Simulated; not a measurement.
```yaml
crystal:
  lattice:
    - [3.40461, 0.00000, 0.00000]
    - [0.00000, 3.40461, 0.00000]
    - [0.00000, 0.00000, 3.17582]
  atoms:
    - { symbol: Cd, position: [0.50000, 0.50000, 0.50000] }
    - { symbol: Ag, position: [0.00000, 0.00000, 0.00000] }
```

Space group P4/mmm; computed pressure about 5 GPa in this cell; computed without spin polarisation.

The calculation used DFT PBE, scalar-relativistic, plane waves, PAW.

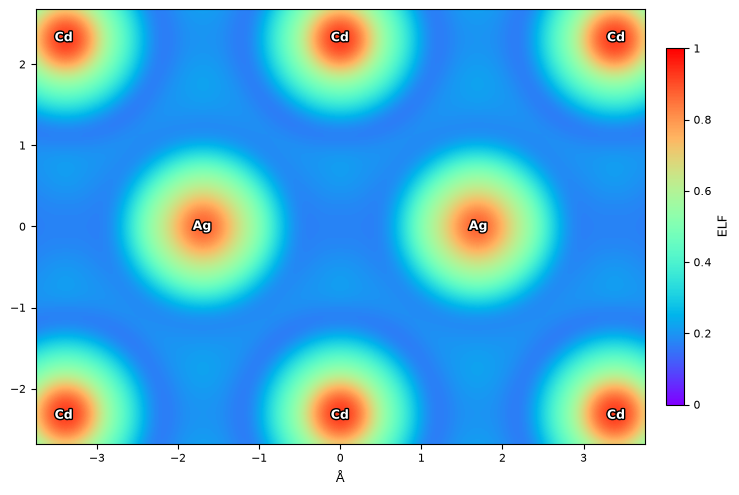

CdAg. ELF on the (101̄) plane of the conventional cell.

Interpret the plot.

The plane passes through Cd and Ag nuclei.
Cd–Ag (2.88 Å): the ELF is about 0.20 at the midpoint: no shared electron pair shows on this line.
The features right at Cd and Ag lie inside the PAW spheres, where the map follows smoothed inner orbitals and isn't to be read closely.

Run time: the PBE single point behind this (2 atoms in its input) took 21 s (wall time) on one thread of Arm Neoverse N1, with a peak memory of 0.44 GiB. The host was shared, and the program was a development build.
